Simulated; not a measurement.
## Single-point calculation, with input and output: MgH2

System: MgH2 (I4₁/amd, 6 atoms in the cell).
Method: DFT r2SCAN, scalar-relativistic, plane waves, PAW, no spin polarisation.

The structure was made by a generator, so it may or may not be a known phase.

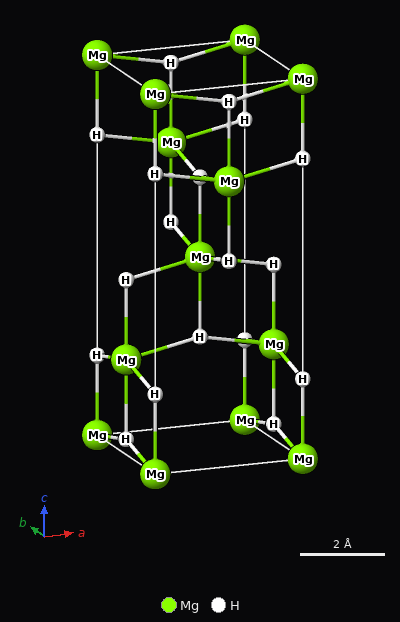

Figure 1. The structure (ball-and-stick view of the cell 2 times as large as that of the calculation, set on its symmetry axes, seen slightly off an axis). Near neighbours in the crystal (not all of them lie inside the picture): Mg has 6 H at 1.94 to 1.99 Å; H has 3 Mg at 1.94 to 1.99 Å.

## Input file
```yaml
crystal:
  lattice:
    - [-1.9041682961, 1.9041682961, 4.7322955713]
    - [1.9041682961, -1.9041682961, 4.7322955713]
    - [1.9041682961, 1.9041682961, -4.7322955713]
  atoms:
    - { symbol: Mg, position: [0.0, 0.0, 0.0] }
    - { symbol: Mg, position: [0.75, 0.25, 0.5] }
    - { symbol: H, position: [0.7899169545, 0.7899169545, 0.0] }
    - { symbol: H, position: [0.9600830455, 0.4600830455, 0.5] }
    - { symbol: H, position: [0.5399169545, 0.0399169545, 0.5] }
    - { symbol: H, position: [0.2100830455, 0.2100830455, 0.0] }
basis:
  ecutwfc: 500
kpoints:
  mp_grid: { grid: [8, 8, 8] }
hamiltonian:
  xc: r2scan
scf:
  occupations: { method: gaussian, width: 0.02 }
output:
  forces: false
  stress: false
  eigenvalues: true
  eigenstates:
    kpoints:
      - [0.0, 0.0, 0.0]
      - [-0.006061156, 0.006061156, 0.006061156]
      - [0.006061156, -0.006061156, -0.006061156]
      - [0.006061156, -0.006061156, 0.006061156]
      - [-0.006061156, 0.006061156, -0.006061156]
      - [0.015063365, 0.015063365, -0.015063365]
      - [-0.015063365, -0.015063365, 0.015063365]
      - [0.0, 0.0, 0.008571769]
      - [0.0, 0.0, -0.008571769]
      - [0.006365523, 0.014937292, -0.006365523]
      - [-0.006365523, -0.014937292, 0.006365523]
      - [0.014937292, 0.006365523, -0.006365523]
      - [-0.014937292, -0.006365523, 0.006365523]
      - [0.008696838, 0.008696838, -0.001698018]
      - [-0.008696838, -0.008696838, 0.001698018]
      - [0.0, 0.0, 0.473958]
      - [-0.006061156, 0.006061156, 0.480019156]
      - [0.006061156, -0.006061156, 0.467896844]
      - [0.006061156, -0.006061156, 0.480019156]
      - [-0.006061156, 0.006061156, 0.467896844]
      - [0.015063365, 0.015063365, 0.458894635]
      - [-0.015063365, -0.015063365, 0.489021365]
      - [0.0, 0.0, 0.482529769]
      - [0.0, 0.0, 0.465386231]
      - [0.006365523, 0.014937292, 0.467592477]
      - [-0.006365523, -0.014937292, 0.480323523]
      - [0.014937292, 0.006365523, 0.467592477]
      - [-0.014937292, -0.006365523, 0.480323523]
      - [0.008696838, 0.008696838, 0.472259982]
      - [-0.008696838, -0.008696838, 0.475656018]
    e_range: [-5.582175, 5.582175]
checkpoint:
  read: start.run
  write: ck
  compress: false
  write_wavefunctions: false
  write_every: 100000
```

Launch command:
```bash
dft run input.yaml --threads 1 --pin off --max-ram 2560MiB --backend cpu --events-out ev --progress --plain --runs-dir out
```

## Log
```
Warning: checkpoint.read: basis.fft_grid_basis: the saved state records [[1, 0, 0], [0, 1, 0], [0, 0, 1]]; without it this run's FFT boxes would lie on [[1, 0, 1], [0, 1, 1], [0, 0, 1]]; this run lays them on the saved basis, on which the saved density and orbitals are stored
Engine: dft, aarch64-unknown-linux-gnu
Pseudopotentials: kind: paw
Pseudopotential: Mg, paw, valence charge 10, recommended cutoff 500 eV (meta_gga), Mg.paw
Pseudopotential: H, paw, valence charge 1, recommended cutoff 500 eV (meta_gga), H.paw
Functional definition: r2SCAN
  parameter k0 = 0.174
  parameter k1 = 0.065
  parameter a1 = 4.9479
  exchange = r2scan_x(k0 = k0, k1 = k1, a1 = a1)
  correlation = r2scan_c
Crystal: 6 atoms, lattice volume = 68.635 Å³
Basis set: ecut = 500 eV, 1701 PW (Γ), exchange–correlation on 160×160×160 points (64 copies of the dense FFT grid, shifted against one another)
Bands: 18, of which v1, the nominal top of the filled ones, is band 12 counted from 1 (11 counted from 0)
Symmetry: 16 space group operations
Space group: I41/amd (ITA 141), of the structure as read, at distance tolerance 4.1e-5 Å
k-points: 59 of 512
Non-local potential: Mg, projectors of the file, l = 0: 3, l = 1: 2, l = 2: 1
Non-local potential: H, projectors of the file, l = 0: 2, l = 1: 1
PAW form: soft (Blöchl's): semilocal exchange-correlation on the pseudo side does not see the compensation charge
PAW frozen core: Mg, regenerated for the run's functional (the file was generated under x = pbe(κ = 0.804, μ = 0.2195149727645171), c = pbe(β = 0.06672455060314922))
PAW one-centre angular grid: Mg, 302 points (default); XC on 224 Gauss nodes
PAW one-centre angular grid: H, 302 points (default); XC on 160 Gauss nodes
Initial density: read from a saved state, or passed on in memory by an earlier SCF of this step, an earlier step, the calling program or the single point that the run made first
Stability of the state it starts from, as read at its close in the unpolarized treatment: not read negative (Ritz values of 1 − χ₀K, real part plus size of imaginary part, from 0.98 to 1.3, by its mixing steps under the symmetry group of the SCF that read it)
Initial wavefunctions: pseudopotential atomic-orbital guess
Functional: x = r2scan, c = r2scan; τ floored in thin density (d = 2e-4 eV/Å³)
iter 1 solved again at ethr=4.76e-8 eV; its pass at ethr=3.10e-3 eV (dr2=1.14e-5 eV) is discarded
SCF iter   1: F=—  HF=-3917.982890 eV  |F-HF|=—  |Δ(HF+E_count)|=         —  Δρ=5.04e-6  dr2=1.65e-8  dr2_τ=1.13e-10  ethr=4.76e-8  ⟨swp⟩=3.6  Hψ=8370  notcnv=0
preconditioner: auto → none  [insulator: Δε(μ)=4.092 eV  Ē_g=10.358 eV  σ=0.020 eV  W_gap=1.00  n_scr=10 (ndim 8)  ℏωp=12.7 eV  f_vac=0.036  D(μ)=0.00/eV (n_scr^D=0)  ε∞_Penn≈2.5]
SCF iter   2: F=-3917.982890 eV  HF=-3917.982890 eV  |F-HF|=1.14e-9  |Δ(HF+E_count)|=   5.72e-8  Δρ=1.89e-6  dr2=2.33e-9  dr2_τ=3.75e-11  ethr=6.88e-11  ⟨swp⟩=4.4  Hψ=3026  notcnv=0
SCF 1 converged in 2 iterations: F = -3917.982890 eV  dr2 = 2.33e-9
  greatest PAW one-centre occupation: 1.000 electrons in one spin orbital (limit 2), on the Mg atom at site 1 (counted from 0), in its partial waves of l = 0
NSCF: frozen V_eff on 30 k-points
SCF converged after 2 iterations
Free energy (F): -3917.982890 eV
Harris-Foulkes:  -3917.982890 eV  (|F-HF|=1.14e-9)
Internal energy: -3917.982890 eV  (E = F + TS)
E sigma→0 (E₀):  -3917.982890 eV
Fermi energy:    3.406629 eV
--- Per-component energies (eV) ---
  E_band       = -803.261424
  E_kinetic    = 207.409101
  E_local      = -3628.437459  (includes V_loc(G=0)·N_el)
  E_nonlocal   = 196.743691
  E_hartree    = 1316.777199
  E_xc         = -91.734635
  E_vxc        = -130.408944  (∫ρ·V_xc dr)
  E_paw        = -594.572446  (= ΣΔE_a)
  E_vpaw       = -89.309077  (= ΣTr[D̂ρ^β])
  E_aug_tail   = -0.001923  (compensation charges beyond the density's cutoff)
  E_vtau       = 7.187983  (kinetic-family band-sum trace: ∫τ·v_τ [+ j·A + Jᵃ·Aᵃ] dr)
  E_ewald      = -1324.114002
  E_core_change = -0.052416  (= ΣΔE_core)
  E_smearing   = -0.000000  (= −TS)
  E_closure    = -0.000000  (closes the sum)
  Σ components = -3917.982890   (vs F -3917.982890, Δ=0.00e0)
--- Band table (eV; the first three rows and the last of 59) ---
  k-point 0: bands = ["-75.6465", "-75.6425", "-40.7659", "-40.7479", "-40.7479", "-40.7403", "-40.7403", "-40.7305", "-5.4136", "-0.6797", "-0.4220", "1.3609", "6.5921", "8.5621", "8.5621", "9.1224", "9.1224", "10.5574"]
  k-point 1: bands = ["-75.6463", "-75.6426", "-40.7654", "-40.7493", "-40.7481", "-40.7411", "-40.7401", "-40.7306", "-5.1295", "-0.7621", "-0.2821", "0.8895", "6.2345", "7.2590", "7.8605", "9.5282", "10.4220", "12.1786"]
  k-point 2: bands = ["-75.6459", "-75.6430", "-40.7642", "-40.7526", "-40.7483", "-40.7430", "-40.7393", "-40.7313", "-4.3018", "-0.9732", "-0.0551", "0.0007", "5.9387", "6.3174", "6.4478", "9.7582", "11.7807", "12.5317"]
  k-point 58: bands = ["-75.6445", "-75.6445", "-40.7505", "-40.7505", "-40.7482", "-40.7482", "-40.7378", "-40.7378", "-3.9551", "-3.9551", "1.0563", "1.0563", "7.2927", "7.2927", "10.6677", "10.6677", "12.6002", "12.6002"]
```

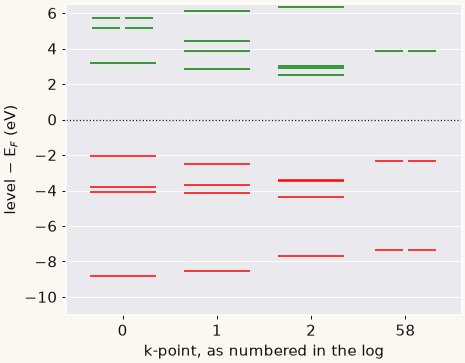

Figure 2. Kohn–Sham levels near the Fermi level (dotted) at the few k-points that the log prints; levels within 0.02 eV of each other stand side by side. Among these points the highest filled and lowest empty levels are 4.58 eV apart; the gap on the full mesh, 4.09 eV, has an edge at a point that isn't printed.

## Key numbers

| quantity | value |
| --- | --- |
| outcome | converged |
| space group (tolerance 0.01 Å) | I4₁/amd (141) |
| electrons treated | 24 |
| free energy | −3917.9829 eV |
| Fermi energy | 3.407 eV |
| gap on the k-point mesh | 4.09 eV |
| hardware | 1 thread of Arm Neoverse V1, 24 GiB of memory available, shared host |
| wall time | 11 s |
| peak memory | 0.53 GiB |
